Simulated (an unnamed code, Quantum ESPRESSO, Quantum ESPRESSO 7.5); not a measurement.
**Work function of Pt(110), 7 layers**

Aim: the work function of each face of Pt(110), 7 layers, and how it moves with functional, pseudopotentials and boundary condition.

Method: plane-wave DFT, PBE, GBRV ultrasoft pseudopotentials (cross-check by the unnamed code with PAW datasets), in Quantum ESPRESSO 7.5.

The experiments to compare with:

“Anisotropic work function of elemental crystals” (2019, arxiv:1902.07811) quotes from earlier work for Pt (clean (110) face, which reconstructs): work function (clean (110) face, which reconstructs) 5.53 eV.

Report form: the programs' logs are mostly left out.

### 1. Set-up

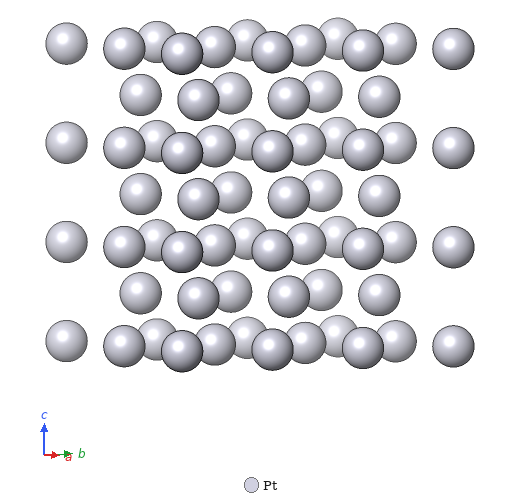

Start, viewed from the side, with the c axis up; platinum light grey. 2×3×1 cells are drawn. Some periodic images of atoms are drawn too.

The cell holds 7 atoms: 7 Pt. Cell: a = 3.920 Å, b = 2.772 Å, c = 24.316 Å, α = 90.0°, β = 90.0°, γ = 90.0°. It derives from Pt. Vacuum lies along c.

### 2. Relaxation with pw.x

BFGS moves the free atoms until their forces fall under forc_conv_thr; those flagged 0 0 0 are held.

relax.in

```
&control
  prefix = 'relax'
  outdir = './out'
  pseudo_dir = './pseudo'
  nstep = 40
  forc_conv_thr = 0.001
  calculation = 'relax'
/
&system
  ibrav = 0
  nat = 7
  ntyp = 1
  ecutwfc = 40
  ecutrho = 200
  occupations = 'smearing'
  smearing = 'mv'
  degauss = 0.02
/
&electrons
  conv_thr = 1e-07
  mixing_beta = 0.4
  electron_maxstep = 120
  mixing_mode = 'local-TF'
/
&ions
/
ATOMIC_SPECIES
  Pt  195.0840  pt_pbe_v1.4.uspp.F.UPF
CELL_PARAMETERS angstrom
  3.92000000000000 0.00000000000000 0.00000000000000
  0.00000000000000 2.77185858225127 0.00000000000000
  0.00000000000000 0.00000000000000 24.31557574675380
ATOMIC_POSITIONS crystal
  Pt  0.000000000000 0.000000000000 0.329007220858
  Pt  0.500000000000 0.500000000000 0.386004813905
  Pt  0.000000000000 0.000000000000 0.443002406953 0 0 0
  Pt  0.500000000000 0.500000000000 0.500000000000 0 0 0
  Pt  0.000000000000 0.000000000000 0.556997593047 0 0 0
  Pt  0.500000000000 0.500000000000 0.613995186095
  Pt  0.000000000000 0.000000000000 0.670992779142
K_POINTS automatic
  8 10 1 0 0 0
```

On the command line:

```console
> OMP_NUM_THREADS=1 mpirun -n 8 pw.x -nk 4 -in relax.in > relax.out
```

The job ended after 5.9 min (8 MPI ranks of Arm Neoverse V2, shared host; peak memory 1.1 GiB).

The steps of the relaxation:

```csv
step,energy less that of the first step (eV),largest force (eV/Å)
1,0.0000,1.1658
2,-0.0600,0.9334
3,-0.1101,0.6885
4,-0.1563,0.3522
5,-0.1713,0.1147
6,-0.1722,0.1191
7,-0.1735,0.1021
8,-0.1749,0.0545
9,-0.1752,0.0138
```

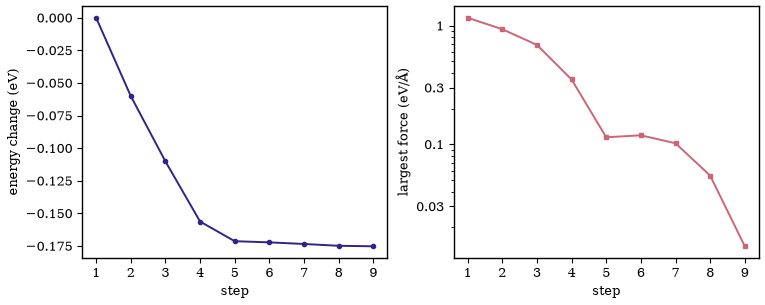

Energy and largest force along the relaxation.

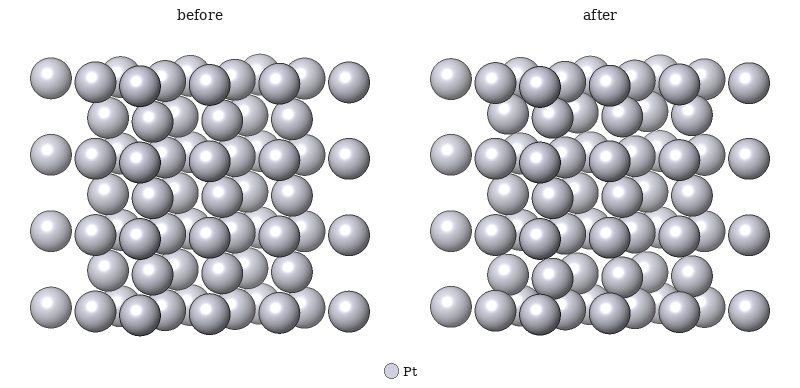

Before and after, at one scale.

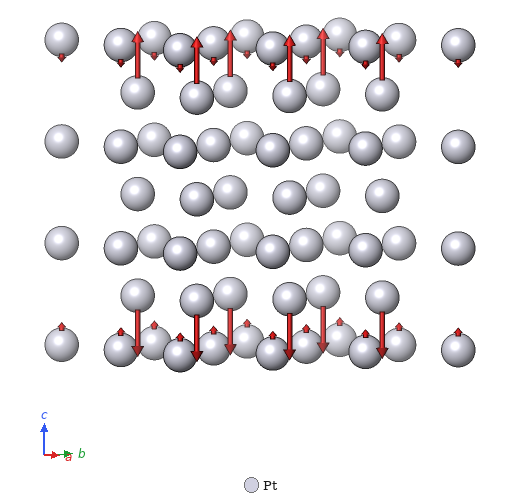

Displacements in the relaxation, exaggerated; the longest in the cell stands for 0.15 Å. 2×3×1 cells are drawn. Some periodic images of atoms are drawn too.

The atoms that moved most (Å):

```csv
atom,dx,dy,dz,length
Pt2,0.000,0.000,-0.149,0.149
Pt6,0.000,0.000,0.149,0.149
Pt7,0.000,0.000,-0.028,0.028
Pt1,0.000,0.000,0.028,0.028
```

The relaxed structure:

```cif
data_structure
_symmetry_space_group_name_H-M 'P 1'
_symmetry_Int_Tables_number 1
_cell_length_a 3.9200
_cell_length_b 2.7719
_cell_length_c 24.3156
_cell_angle_alpha 90.000
_cell_angle_beta 90.000
_cell_angle_gamma 90.000
_cell_volume 264.21
loop_
_atom_site_label
_atom_site_type_symbol
_atom_site_fract_x
_atom_site_fract_y
_atom_site_fract_z
_atom_site_occupancy
Pt1 Pt 0.00000 0.00000 0.33014 1
Pt2 Pt 0.50000 0.50000 0.37989 1
Pt3 Pt 0.00000 0.00000 0.44300 1
Pt4 Pt 0.50000 0.50000 0.50000 1
Pt5 Pt 0.00000 0.00000 0.55700 1
Pt6 Pt 0.50000 0.50000 0.62011 1
Pt7 Pt 0.00000 0.00000 0.66986 1
```

The relaxation lowers the energy by 25 meV an atom. On the free atoms the largest force ends at 0.014 eV/Å.

This step gave:

| Property | Result |
| --- | --- |
| free energy | -20063.9625 eV |
| Fermi energy | 5.805 eV |

The program's own clock; routines nest. Time by routine:

```csv
routine,wall time (s),calls
PWSCF,353.3,1
electrons,346.9,9
c_bands,289,100
cegterg,272.1,800
h_psi,165,2686
fftw,136.6,302488
vloc_psi,124.2,2686
sum_band,38.73,100
calbec,31.66,3774
add_vuspsi,20.1,2686
h_psi:calbec,20.08,2686
s_psi,20.03,2686
mix_rho,13.92,100
cdiaghg,10.68,2614
```

### 3. SCF with pw.x

One self-consistent run gives the Fermi level and the density from which pp.x builds the potential.

scf.in

```
&control
  prefix = 'scf'
  outdir = './out'
  pseudo_dir = './pseudo'
  calculation = 'scf'
  tprnfor = .true.
/
&system
  ibrav = 0
  nat = 7
  ntyp = 1
  ecutwfc = 40
  ecutrho = 200
  occupations = 'smearing'
  smearing = 'mv'
  degauss = 0.02
/
&electrons
  conv_thr = 1e-07
  mixing_beta = 0.4
  electron_maxstep = 120
  mixing_mode = 'local-TF'
/
ATOMIC_SPECIES
  Pt  195.0840  pt_pbe_v1.4.uspp.F.UPF
CELL_PARAMETERS angstrom
  3.92000000000000 0.00000000000000 0.00000000000000
  0.00000000000000 2.77185858225127 0.00000000000000
  0.00000000000000 0.00000000000000 24.31557574675380
ATOMIC_POSITIONS crystal
  Pt  0.000000000000 0.000000000000 0.330140267500
  Pt  0.500000000000 0.500000000000 0.379885001800
  Pt  0.000000000000 0.000000000000 0.443002407000
  Pt  0.500000000000 0.500000000000 0.500000000000
  Pt  0.000000000000 0.000000000000 0.556997593000
  Pt  0.500000000000 0.500000000000 0.620114998200
  Pt  0.000000000000 0.000000000000 0.669859732500
K_POINTS automatic
  8 10 1 0 0 0
```

On the command line:

```console
> OMP_NUM_THREADS=1 mpirun -n 8 pw.x -nk 4 -in scf.in > scf.out
```

Run time: 56 s. Hardware: 8 MPI ranks; peak memory 1.1 GiB.

The program's own clock; routines nest. Time by routine:

```csv
routine,wall time (s),calls
PWSCF,55.35,1
electrons,53.21,1
c_bands,44.4,15
cegterg,41.51,120
h_psi,25.11,671
fftw,20.68,45264
vloc_psi,18.76,671
sum_band,5.85,15
calbec,4.75,823
h_psi:calbec,3.12,671
add_vuspsi,3.12,671
s_psi,3.09,671
cdiaghg,2.42,663
mix_rho,2.16,15
```

The run needed 15 iterations to bring the estimated error under 1e-07 Ry; the largest force on any atom, held or free, is 0.14 eV/Å.

### 4. Potential by pp.x

plot_num = 11 writes the bare and Hartree potential. It leaves out exchange and correlation, which fade slowly, so it flattens close to the surface.

pot.in

```
&inputpp
  prefix = 'scf'
  outdir = './out'
  filplot = 'pot.dat'
  plot_num = 11
/
```

On the command line:

```console
> OMP_NUM_THREADS=1 mpirun -n 8 pp.x -in pot.in > pot.out
```

Wall time 0.79 s (8 MPI ranks); peak memory 0.09 GiB.

This step gave:

* work function of the upper face: 5.274 eV
* slope of the potential above: 1.25e-4 eV/Å
* upper vacuum line continued to the top atoms, over the Fermi level: 5.273 eV
* work function of the lower face: 5.274 eV
* slope of the potential below: -9.51e-5 eV/Å
* lower vacuum line continued to the bottom atoms, over the Fermi level: 5.274 eV

The potential energy, planar mean oscillates, so the rows of the table below give means over windows of 1.35 Å about each position, cut where the curve ends. Its maxima inside the range that stand out by 2 % of the span (Å: eV): 8.7: -12.8, 10.0: -6.19, 11.5: -9.11, 12.8: -9.11, 14.3: -6.19, 15.6: -12.8. Its minima: 8.1: -14.7, 9.1: -15.1, 10.8: -14.6, 12.2: -14.9, 13.5: -14.6, 15.2: -15.1, 16.2: -14.7.

Electrostatic potential energy of an electron; zero at the Fermi level. Potential energy, planar mean against z; means over each step:

```csv
z (Å),"potential energy, planar mean (eV)"
0.68,5.27
2.03,5.27
3.38,5.27
4.73,5.27
6.08,4.94
7.43,-4.84
8.78,-14.0
10.13,-10.4
11.48,-12.2
12.83,-12.2
14.18,-10.4
15.53,-14.0
16.88,-5.05
18.23,4.93
19.58,5.27
20.93,5.27
22.28,5.27
23.63,5.27
```

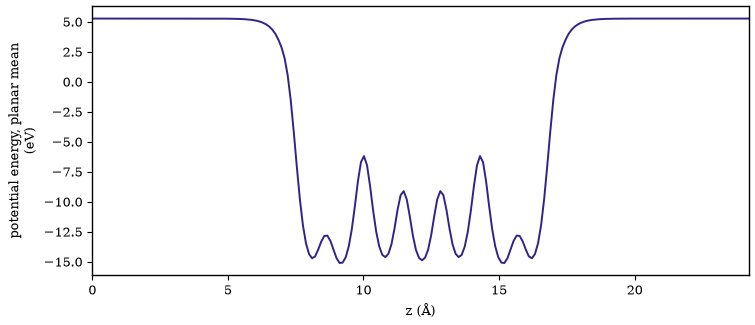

Potential energy, planar mean, plotted against z.

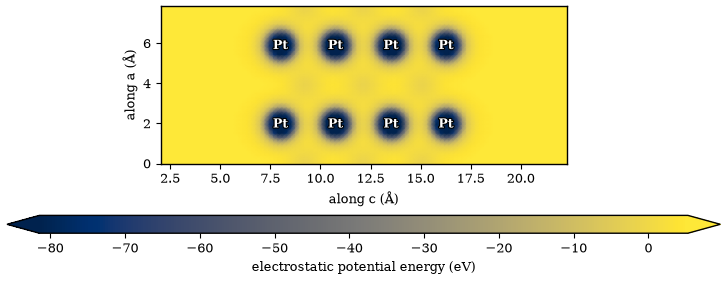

Electrostatic potential energy in the ca plane at fractional y = 0.000, with atoms of Pt within 0.2 Å of it. With pseudopotentials it is smooth inside the atoms' cores, unlike the true potential. The map starts off the cell's origin, so that atoms lie inside it. The far vacuum is left out of the map.

The vacuum is flat to 0.1 meV/Å, so its level is well defined. Inside the slab the curve depends on the local part of the pseudopotentials; only the vacuum level has a meaning of its own.

### 5. Planar and running averages

average.x takes the planar mean and smooths it over a window of one repeat.

avg.in

```
1
pot.dat
1.0
702
3
2.6190267883
```

On the command line:

```console
> OMP_NUM_THREADS=1 average.x < avg.in > avg.out
```

It took 0.52 s on 1 MPI rank; peak memory 0.1 GiB.

Read from the output:

| Quantity | Value |
| --- | --- |
| average.x's running mean inside the slab, on the run's own zero | -5.993 eV |
| mean potential by an exact Fourier window inside the slab, on the run's own zero | -5.991 eV |

The potential energy (planar mean) oscillates, so the rows of the table below give means over windows of 1.42 Å about each position, cut where the curve ends. Its maxima inside the range that stand out by 2 % of the span (Å: eV): 8.6: -12.8, 10.0: -6.23, 11.4: -9.14, 12.9: -9.09, 14.3: -6.18, 15.7: -12.8. Its minima: 8.1: -14.7, 9.2: -15.1, 10.8: -14.6, 12.2: -14.9, 13.5: -14.6, 15.1: -15.1, 16.2: -14.7.

Electrostatic potential energy of an electron; zero at the Fermi level; window 1.3859 Å. The potential energy by z; means over each step:

```csv
z (Å),planar mean (eV),running mean (eV)
0.71,5.27,5.27
2.13,5.27,5.27
3.55,5.27,5.27
4.97,5.26,5.25
6.39,4.43,3.76
7.81,-9.51,-8.75
9.23,-12.7,-12.6
10.65,-11.4,-11.4
12.07,-12.3,-12.3
13.49,-11.8,-11.6
14.91,-11.9,-12.1
16.33,-11.2,-10.3
17.75,3.88,2.93
19.17,5.25,5.23
20.59,5.27,5.27
22.01,5.27,5.27
23.43,5.27,5.27
```

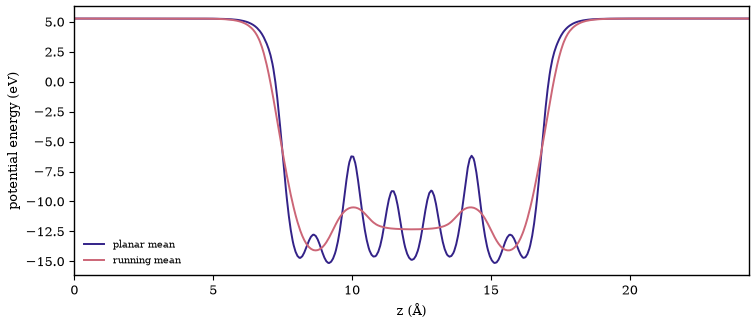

Potential energy against z.

Where the running mean is not flat inside, average.x's window, rounded to the grid, doesn't match the spacings there.

### 6. Density by pp.x

plot_num = 0 writes the valence density.

rho.in

```
&inputpp
  prefix = 'scf'
  outdir = './out'
  filplot = 'rho.dat'
  plot_num = 0
/
```

On the command line:

```console
> OMP_NUM_THREADS=1 mpirun -n 8 pp.x -in rho.in > rho.out
```

Wall time 0.79 s (8 MPI ranks); peak memory 0.1 GiB.

This step gave:

- electrons by integration: 112.0 e

The valence density, planar mean oscillates, so the rows of the table below give means over windows of 2.5 Å about each position, cut where the curve ends. Its maxima inside the range that stand out by 2 % of the span (Å: e/Å³): 7.8: 1.13, 8.3: 1.28, 9.0: 1.27, 9.5: 1.20, 10.6: 1.18, 11.0: 1.22, 11.9: 1.22, 12.4: 1.22, 13.3: 1.22, 13.7: 1.18, 14.9: 1.20, 15.3: 1.27, 16.0: 1.28, 16.5: 1.13. Its minima: 8.0: 1.09, 8.7: 1.08, 9.2: 1.15, 10.0: 0.610, 10.8: 1.11, 11.5: 0.786, 12.2: 1.13, 12.8: 0.786, 13.5: 1.11, 14.3: 0.610, 15.1: 1.15, 15.6: 1.08, 16.3: 1.09.

Mean over planes. Valence density, planar mean against z; means over each step:

```csv
z (Å),"valence density, planar mean (e/Å³)"
2.5,2.3e-6
5.0,0.00195
7.5,0.640
10.0,1.05
12.5,1.05
15.0,1.06
17.5,0.320
20.0,2.9e-4
22.5,0
```

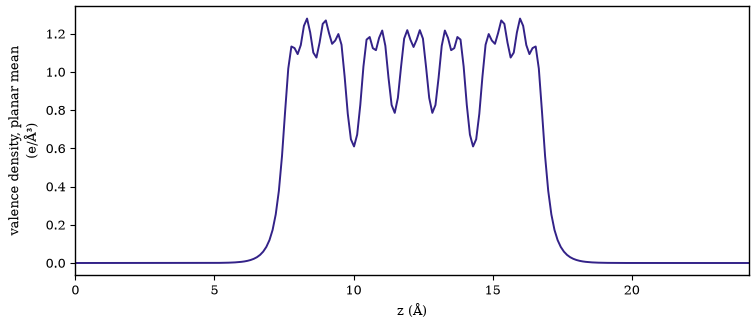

Valence density, planar mean, plotted against z.

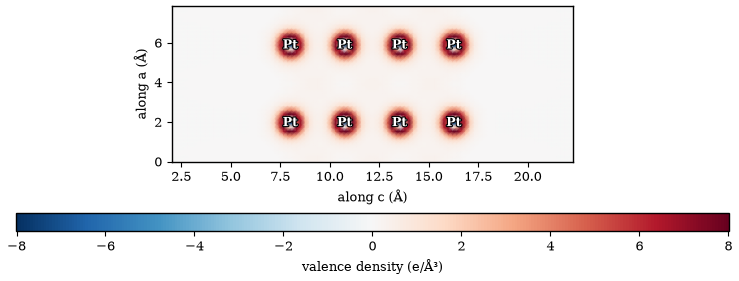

Valence density in the ca plane at fractional y = 0.000, with atoms of Pt within 0.2 Å of it. It is the smooth field of the valence electrons, not physical close to the nuclei. The map starts off the cell's origin, so that atoms lie inside it. The far vacuum is left out of the map.

The density integrates to 112.000 electrons, as the 112 of the input ask.

### 7. Projected density of states

Projections on atomic orbitals tell which layers and orbitals hold the states near the zero of energy.

pdos.in

```
&projwfc
  prefix = 'scf'
  outdir = './out'
  filpdos = 'pdos'
  Emin = -2.195
  Emax = 9.805
  DeltaE = 0.1
  ngauss = 0
  degauss = 0.01
/
```

On the command line:

```console
> OMP_NUM_THREADS=1 mpirun -n 8 projwfc.x -in pdos.in > pdos.out
```

Run time: 1.9 s. Hardware: 8 MPI ranks; peak memory 0.11 GiB; 15 s of CPU time.

Numbers from this step:

| Quantity | Value |
| --- | --- |
| spilling of the projection | 7.00e-4 |

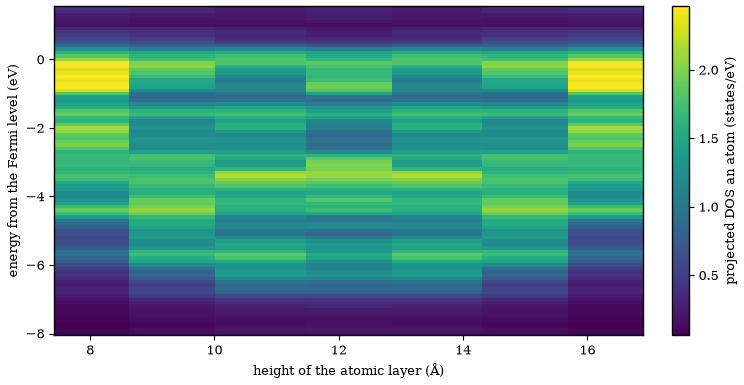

Projected DOS an atom over height of the atomic layer and energy from the Fermi level. Columns are the atomic layers from the bottom up.

The atomic orbitals miss 0.1 % of the occupied states; for empty states the projections can miss much more.

### 8. SCF with pw.x: open boundaries by the effective screening medium

Open boundaries by another road: assume_isolated = 'esm' with bc1, the slab centred on z = 0.

esm.in

```
&control
  prefix = 'esm'
  outdir = './out'
  pseudo_dir = './pseudo'
  calculation = 'scf'
  tprnfor = .true.
/
&system
  ibrav = 0
  nat = 7
  ntyp = 1
  ecutwfc = 40
  ecutrho = 200
  occupations = 'smearing'
  smearing = 'mv'
  degauss = 0.02
  assume_isolated = 'esm'
  esm_bc = 'bc1'
/
&electrons
  conv_thr = 1e-07
  mixing_beta = 0.4
  electron_maxstep = 120
  mixing_mode = 'local-TF'
/
ATOMIC_SPECIES
  Pt  195.0840  pt_pbe_v1.4.uspp.F.UPF
CELL_PARAMETERS angstrom
  3.92000000000000 0.00000000000000 0.00000000000000
  0.00000000000000 2.77185858225127 0.00000000000000
  0.00000000000000 0.00000000000000 24.31557574675380
ATOMIC_POSITIONS crystal
  Pt  0.000000000000 0.000000000000 -0.169859732500
  Pt  0.500000000000 0.500000000000 -0.120114998200
  Pt  0.000000000000 0.000000000000 -0.056997593000
  Pt  0.500000000000 0.500000000000 -0.000000000000
  Pt  0.000000000000 0.000000000000 0.056997593000
  Pt  0.500000000000 0.500000000000 0.120114998200
  Pt  0.000000000000 0.000000000000 0.169859732500
K_POINTS automatic
  8 10 1 0 0 0
```

On the command line:

```console
> OMP_NUM_THREADS=1 mpirun -n 8 pw.x -nk 4 -in esm.in > esm.out
```

The job ended after 100 s (8 MPI ranks; peak memory 1 GiB).

This step gave:

* Fermi energy: -5.276 eV
* vacuum line at the lower end of the cell, over the Fermi level: 5.276 eV
* vacuum line at the upper end of the cell, over the Fermi level: 5.276 eV

The potential energy, planar mean oscillates, so the rows of the table below give means over windows of 1.36 Å about each position, cut where the curve ends. Its maxima inside the range that stand out by 2 % of the span (Å: eV): -3.5: -12.8, -2.1: -6.19, -0.7: -9.11, 0.7: -9.11, 2.1: -6.19, 3.5: -12.8. Its minima: -4.0: -14.7, -3.0: -15.1, -1.4: -14.6, 0.0: -14.9, 1.4: -14.6, 3.0: -15.1, 4.0: -14.7.

Electrostatic potential energy of an electron; zero at the Fermi level. Table of potential energy, planar mean by z; means over each step:

```csv
z (Å),"potential energy, planar mean (eV)"
-11.48,5.28
-10.12,5.28
-8.76,5.28
-7.40,5.27
-6.04,4.90
-4.68,-5.57
-3.32,-14.0
-1.96,-10.5
-0.60,-12.2
0.76,-12.2
2.12,-10.4
3.48,-14.1
4.84,-3.38
6.20,5.04
7.56,5.27
8.92,5.28
10.28,5.28
11.64,5.28
```

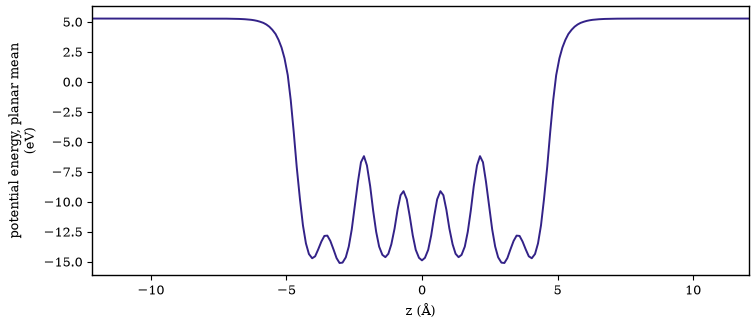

Potential energy, planar mean against z.

The vacuum levels are read from the outermost 0.7 Å of the cell on either side.

The run needed 17 iterations to bring the estimated error under 1e-07 Ry; the largest force on any atom, held or free, is 0.14 eV/Å.

The upper level is 5.276 eV against 5.274 eV from the periodic run.

### 9. Ground state: revPBE, GBRV ultrasoft

Next, another level on the same atoms.

Level of this step: plane-wave DFT, revPBE, GBRV ultrasoft pseudopotentials made under PBE (Quantum ESPRESSO 7.5). input_dft overrides the functional of the files.

gbrv-revpbe.in

```
&control
  prefix = 'gbrv-revpbe'
  outdir = './out'
  pseudo_dir = './pseudo'
  calculation = 'scf'
  tprnfor = .true.
/
&system
  ibrav = 0
  nat = 7
  ntyp = 1
  ecutwfc = 40
  ecutrho = 200
  input_dft = 'revpbe'
  occupations = 'smearing'
  smearing = 'mv'
  degauss = 0.02
/
&electrons
  conv_thr = 1e-07
  mixing_beta = 0.4
  electron_maxstep = 120
  mixing_mode = 'local-TF'
/
ATOMIC_SPECIES
  Pt  195.0840  pt_pbe_v1.4.uspp.F.UPF
CELL_PARAMETERS angstrom
  3.92000000000000 0.00000000000000 0.00000000000000
  0.00000000000000 2.77185858225127 0.00000000000000
  0.00000000000000 0.00000000000000 24.31557574675380
ATOMIC_POSITIONS crystal
  Pt  0.000000000000 0.000000000000 0.330140267500
  Pt  0.500000000000 0.500000000000 0.379885001800
  Pt  0.000000000000 0.000000000000 0.443002407000
  Pt  0.500000000000 0.500000000000 0.500000000000
  Pt  0.000000000000 0.000000000000 0.556997593000
  Pt  0.500000000000 0.500000000000 0.620114998200
  Pt  0.000000000000 0.000000000000 0.669859732500
K_POINTS automatic
  8 10 1 0 0 0
```

On the command line:

```console
> OMP_NUM_THREADS=1 mpirun -n 8 pw.x -nk 4 -in gbrv-revpbe.in > gbrv-revpbe.out
```

Run time: 53 s. Hardware: 8 MPI ranks; peak memory 1.1 GiB.

This step gave:

* free energy: -20067.8497 eV
* Fermi energy: 5.910 eV

### 10. Electrostatic potential

gbrv-revpbe.pot.in

```
&inputpp
  prefix = 'gbrv-revpbe'
  outdir = './out'
  filplot = 'gbrv-revpbe.pot.dat'
  plot_num = 11
/
```

On the command line:

```console
> OMP_NUM_THREADS=1 mpirun -n 8 pp.x -in gbrv-revpbe.pot.in > gbrv-revpbe.pot.out
```

Elapsed: 0.79 s, on 8 MPI ranks; peak memory 0.11 GiB.

Read from the output:

| Item | Value |
| --- | --- |
| work function of the upper face | 5.132 eV |
| slope of the potential above | 1.46e-4 eV/Å |
| upper vacuum line continued to the top atoms, over the Fermi level | 5.131 eV |
| work function of the lower face | 5.132 eV |
| slope of the potential below | -1.11e-4 eV/Å |
| lower vacuum line continued to the bottom atoms, over the Fermi level | 5.131 eV |

The upper face goes from 5.274 eV (PBE, GBRV) to 5.132 eV, a change of -0.142 eV.

(Continued in part 2 of 2.)

[Logs are printed without paths, hosts, clocks, repeated set-up lines and the standing remarks that a program may print on its own settings, such as how far it seeks lower states.]

[Hosts, paths, dates, database ids (printed as entryN), source tags and the programs' standing remarks are cut or masked in the printed files.]

[Maps of the electrostatic potential energy from the unnamed code leave out the sawtooth potential of an applied field or a dipole correction, so their vacuum need not be flat; planar profiles and work functions include it.]
